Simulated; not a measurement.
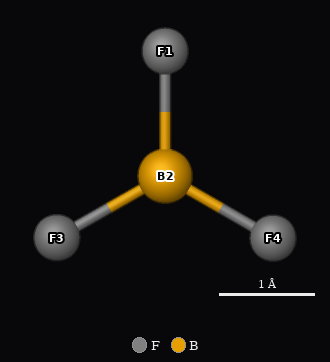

*The input geometry (ball-and-stick view, seen on its broad side; atoms are numbered from 1 in the order of the input).*

Bond lengths as drawn: B–F 1.31 to 1.32 Å.

# Geometry relaxation, with input and output: BF$_{3}$

- system: BF$_{3}$
- method: RKS PBE0-D4/def2-TZVP

Figures and captions count atoms from 1; the log counts them from 0 in places.

Input:
```yaml
crystal:
  periodic: [false, false, false]
  atoms:
    - {symbol: F, position_ang: [1.058750, 0.787246, 0.483741]}
    - {symbol: B, position_ang: [-0.019262, 0.117836, 0.845625]}
    - {symbol: F, position_ang: [-1.168880, 0.741913, 0.940049]}
    - {symbol: F, position_ang: [0.091549, -1.131222, 1.229791]}
basis:
  gaussian: {orbitals: def2-TZVP}
hamiltonian: {xc: pbe0, dispersion: d4}
relax: {f_tol: 0.005, max_steps: 200}
```

Machine: 4 threads of AMD EPYC, 15 GiB of memory available, shared host.

Command:
```bash
dft run in.yaml --threads 4 --pin off --events-out ev --progress --plain --max-ram 9574MiB
```

The program's output:
```
Functional definition: PBE0
  name "PBE0"
  cite "Adamo & Barone, J. Chem. Phys. 110, 6158 (1999) doi:10.1063/1.478522"
  cite "Perdew, Burke & Ernzerhof, Phys. Rev. Lett. 77, 3865 (1996) doi:10.1103/PhysRevLett.77.3865"
  parent pbe
  parameter a = 0.25
  parameter kappa = 0.804
  parameter beta = 0.06672455060314922
  exchange = (1 - a)*pbe_x(kappa = kappa, mu = beta*pi^2/3) + a*exact_x
  correlation = pbe_c(beta = beta)
637 factors; their error is unknown
mean field evaluation 1: about -8824.5196 eV, gradient 4.5e1 eV
mean field evaluation 2: about -8822.4709 eV, gradient 6.1e1 eV
mean field evaluation 4: about -8827.0378 eV, gradient 4.3e-1 eV
mean field evaluation 8: about -8827.0759 eV, gradient 1.7e-1 eV
mean field -8827.07592252 eV, -324.3890569458 hartree, gradient 2.5e-5 eV, S^2 0.000000; 0 other end points of the search recorded, 0 dependent functions left out
the calculation of the forces begins
reference -8827.07594576 eV, -324.3890577998 hartree; 16, 16 occupied and 108, 108 virtual orbitals, 637 factors
relax step   1: F+E_penalty+E_count = -8827.10888669 eV  Δ(F+E_penalty+E_count) = +0.000e0 eV  max|allowed force component| = 5.460e-1 eV/Å  Δτ_max = 0.0000 Å  (24 SCF iters, accepted)
these checks for a lower state are left out or cut short: starts, cluster_reference, orbital_swaps, neighbouring_geometries, increment
637 factors; their error is unknown
mean field evaluation 16: about -8825.6202 eV, gradient 2.1e1 eV
mean field -8826.68920919 eV, -324.3748454931 hartree, gradient 1.3e-5 eV, S^2 0.000000; 0 other end points of the search recorded, 0 dependent functions left out
the calculation of the forces begins
reference -8826.68923234 eV, -324.3748463437 hartree; 16, 16 occupied and 108, 108 virtual orbitals, 637 factors
relax step   2: F+E_penalty+E_count = -8826.72215538 eV  Δ(F+E_penalty+E_count) = +3.867e-1 eV  max|allowed force component| = 3.593e0 eV/Å  Δτ_max = 0.1950 Å  (32 SCF iters, rejected (line search))
these checks for a lower state are left out or cut short: starts, cluster_reference, orbital_swaps, neighbouring_geometries, increment
637 factors; their error is unknown
mean field evaluation 32: about -8827.0924 eV, gradient 1.0e-5 eV
mean field -8827.09238948 eV, -324.3896620954 hartree, gradient 1.0e-5 eV, S^2 0.000000; 0 other end points of the search recorded, 0 dependent functions left out
the calculation of the forces begins
reference -8827.09241274 eV, -324.3896629500 hartree; 16, 16 occupied and 108, 108 virtual orbitals, 637 factors
relax step   3: F+E_penalty+E_count = -8827.12535978 eV  Δ(F+E_penalty+E_count) = -1.647e-2 eV  max|allowed force component| = 2.149e-2 eV/Å  Δτ_max = 0.0324 Å  (27 SCF iters, accepted)
these checks for a lower state are left out or cut short: starts, cluster_reference, orbital_swaps, neighbouring_geometries, increment
637 factors; their error is unknown
mean field -8827.09240368 eV, -324.3896626173 hartree, gradient 7.8e-6 eV, S^2 0.000000; 0 other end points of the search recorded, 0 dependent functions left out
the calculation of the forces begins
reference -8827.09242694 eV, -324.3896634720 hartree; 16, 16 occupied and 108, 108 virtual orbitals, 637 factors
relax step   4: F+E_penalty+E_count = -8827.12537549 eV  Δ(F+E_penalty+E_count) = -1.571e-5 eV  max|allowed force component| = 2.754e-3 eV/Å  Δτ_max = 0.0005 Å  (20 SCF iters, accepted)
```

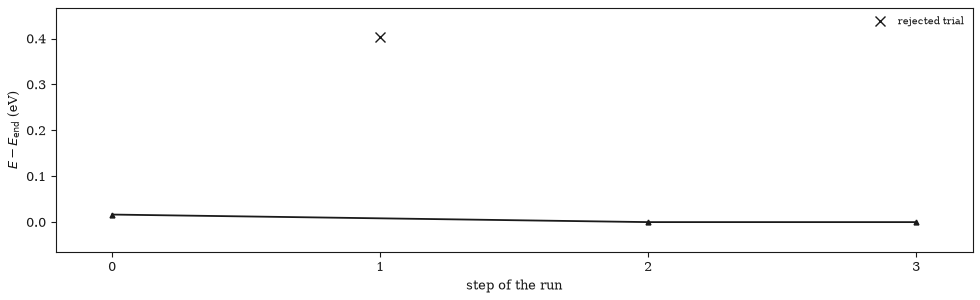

*Progress of the relaxation, step by step (the first geometry is step 0 here and step 1 in the log).*

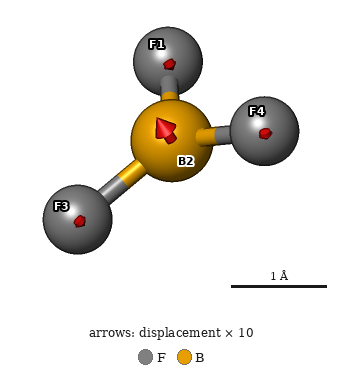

*The starting structure with the displacements as red arrows, magnified 10 times (ball-and-stick view, seen at a tilt). The two geometries are laid on each other by the best rigid fit.*

After 3 geometry steps the energy has fallen by 0.016 eV. The largest force component goes from 0.55 to 0.0028 eV/Å. The line search rejected the trial step at point 1 (counted from 0) and went back. B2 moves most after the best rigid fit: 0.033 Å. Largest moves by element: B 0.033 Å, F 0.011 Å. Among the contacts that change: F1–B2 1.320 → 1.311 Å. (Atoms are counted from 1 in the order of the input.)

```
637 factors; their error is unknown
mean field -8827.09240368 eV, -324.3896626173 hartree, gradient 7.4e-6 eV, S^2 0.000000; 1 other end points of the search recorded, 0 dependent functions left out
the calculation of the forces begins
reference -8827.09242694 eV, -324.3896634720 hartree; 16, 16 occupied and 108, 108 virtual orbitals, 637 factors
Total energy: -8827.12539875 eV, -324.3908751636 hartree
Atom 0 at     1.054303     0.782899     0.474983 Å, force     0.001475     0.000900    -0.000597 eV/Å
Atom 1 at    -0.009449     0.128951     0.874791 Å, force     0.000211     0.000150     0.000049 eV/Å
Atom 2 at    -1.170076     0.736319     0.930187 Å, force    -0.002343     0.001705    -0.000071 eV/Å
Atom 3 at     0.087379    -1.132395     1.219245 Å, force     0.000657    -0.002754     0.000619 eV/Å
Dipole moment:     0.000014     0.000007    -0.000013 e Å
```

Trajectory as extended XYZ (Å, eV, eV/Å), 4 frames, from step=1 to step=4:
```
4
Properties=species:S:1:pos:R:3:forces:R:3 step=1 energy=-8827.10889
F     1.0588    0.7872    0.4837   -0.3247  -0.2369  -0.1191
B    -0.0193    0.1178    0.8456    0.4253   0.3706   0.5460
F    -1.1689    0.7419    0.9400   -0.0169  -0.1165  -0.2058
F     0.0915   -1.1312    1.2298   -0.0837  -0.0172  -0.2212
4
Properties=species:S:1:pos:R:3:forces:R:3 step=2 energy=-8826.72215 accepted=F
F     1.0508    0.7723    0.4214   -0.5570  -0.1443   1.4898
B     0.0189    0.1719    1.0291   -0.5690  -0.9386  -3.5928
F    -1.1869    0.7267    0.8788    0.9842  -0.0844   1.1483
F     0.0794   -1.1551    1.1699    0.1418   1.1674   0.9547
4
Properties=species:S:1:pos:R:3:forces:R:3 step=3 energy=-8827.12536
F     1.0547    0.7831    0.4749   -0.0215  -0.0135   0.0061
B    -0.0096    0.1288    0.8746    0.0059   0.0046   0.0036
F    -1.1704    0.7366    0.9303    0.0186  -0.0116  -0.0024
F     0.0875   -1.1328    1.2194   -0.0031   0.0206  -0.0074
4
Properties=species:S:1:pos:R:3:forces:R:3 step=4 energy=-8827.12537
F     1.0543    0.7829    0.4750    0.0015   0.0009  -0.0006
B    -0.0094    0.1290    0.8748    0.0002   0.0001   0.0000
F    -1.1701    0.7363    0.9302   -0.0023   0.0017  -0.0001
F     0.0874   -1.1324    1.2192    0.0007  -0.0028   0.0006
```

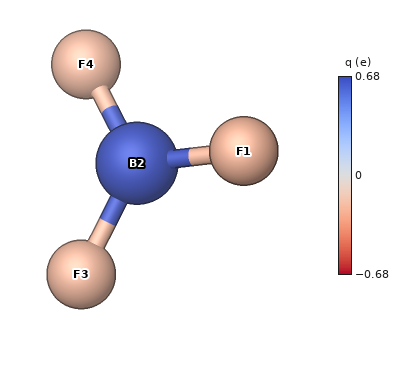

*Mulliken charges, as the colour of each atom (ball-and-stick view, seen at an oblique angle; atoms are numbered from 1 in the order of the input; Mulliken charges depend strongly on the basis).*

By element: F −0.22 and B +0.65 e.

Summary:

| quantity | value |
| --- | --- |
| outcome | converged |
| total energy | −8827.1254 eV |
| mean-field energy | −8827.0924 eV |
| dispersion energy | −0.0330 eV |
| SCF solution under orbital rotations | stable |
| largest force (length of the vector) at the end | 0.003 eV/Å |
| dipole moment | 0.00 D |
| wall time | 1.6 s (CPU time 5.1 s) |
| peak memory | 0.43 GiB |
